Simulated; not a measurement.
# PtTe₂: phonon widths from electron–phonon coupling

Moncheite (PtTe₂, space group P3̄m1, No. 164), a = 4.092 Å and c = 5.354 Å. Computed with PBE: phonons by linear response on 3 × 3 × 3 wavevectors and couplings interpolated to a 24 × 24 × 16 mesh, at the computed lattice constants. The area of each dot shows the half width of that phonon.

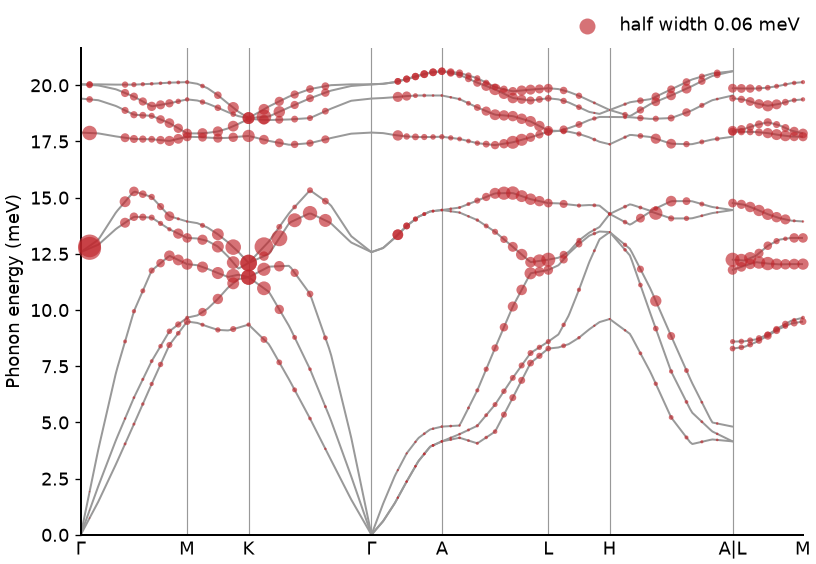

Phonons decay into electron–hole pairs, which gives them a width. The largest half width on these lines is 0.12 meV, for a phonon of 12.7 meV between Γ and M, about 8 % of the way from Γ. Dots stand at the 56 wavevectors for which widths are at hand; bare stretches of the lines say nothing on damping. Summed over the whole zone the coupling constant is λ = 0.36. Halving the mesh of the coupling within this run changes λ by 6 %, so it is settled no better than that.

Spin–orbit coupling is left out; with Pt in the crystal it can change these values noticeably.

Its layers are held together partly by dispersion forces, which PBE leaves out, so spacings and soft modes between them are uncertain.

Measured cost: 96 s on 1 × NVIDIA GB200 (shared by up to 2 runs) with 16 threads of Arm Neoverse V2, shared host (DFPT phonons and electron-phonon coupling, PBE, Te2Pt, 3 atoms, k-mesh 15×15×9, cutoff 420 eV, q-mesh 3×3×3, dense mesh 24×24×16).
